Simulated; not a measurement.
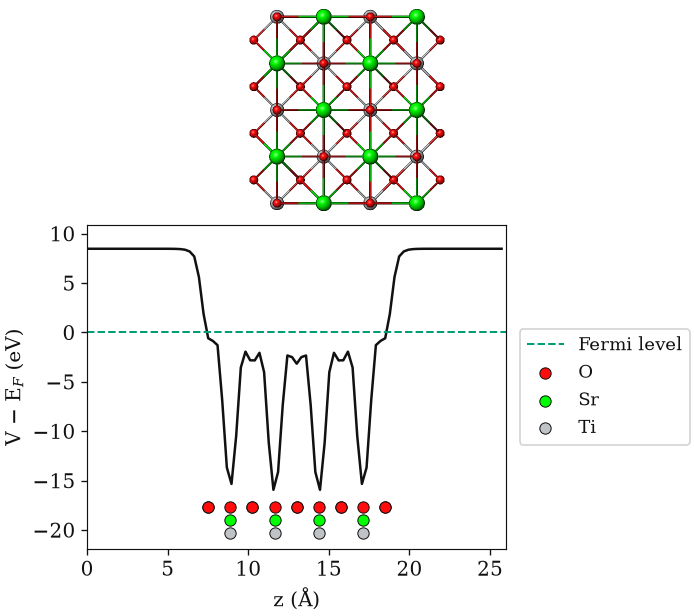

Plane-averaged electrostatic potential energy of an electron across the slab; circles at the bottom mark the heights of the atoms. The structure is drawn too. System: a (110) slab cut from SrTiO₃ (Pm-3m), of composition Sr₂Ti₂O₇ (not the bulk's), ended by O planes, 22 atoms in the cell. Method: DFT PBEsol, scalar-relativistic, plane waves, PAW, no spin polarisation, 7×5×1 k mesh, 420 eV cutoff, Fermi-Dirac smearing of 0.3 eV.

The work function is 8.47 eV, the same on both faces. The two vacuum levels agree, so the slab has no net dipole along its normal. The outermost atoms are 11.0 Å apart, which leaves 15.0 Å of vacuum in a cell 26.0 Å high.

The atoms aren't at rest in this cell (largest force 3.5 eV/Å), so the relaxed material can differ.

Run time: the PBEsol single point behind this (22 atoms in its input) needed 16 s of wall time on 2 threads of AMD EPYC 9R45 (Zen 5), with a peak memory of 1.4 GiB. The host was shared, so the time is rough. The program was a development build.
